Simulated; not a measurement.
# Cs₃Sn₂I₇: electron bands

A slab with the composition Cs₃Sn₂I₇, 12.7 Å thick, a = 6.206 Å in the plane. These bands were calculated with the PBE functional and spin–orbit coupling (a plane-wave cutoff of 420 eV and 8 × 8 × 1 k-points). Zero is the top of the valence band.

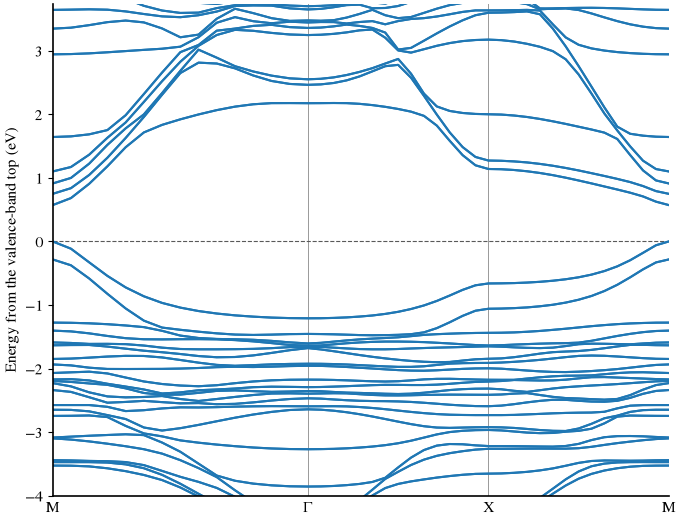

**Where on the path is the highest filled state?** At M.

**Where is the bottom of the conduction band?** At M.

**Is the gap on this path direct, and how large is it?** Direct, 0.57 eV.

PBE as a rule gives too small a gap, so the measured one is probably larger.

Measured cost: 54 min on 4 threads of Intel Xeon at 2.50GHz (Skylake/Cascade Lake), shared host (SCF and bands, PBE, spin-orbit, Cs3Sn2I7, 12 atoms, k-mesh 8×8×1, cutoff 420 eV).
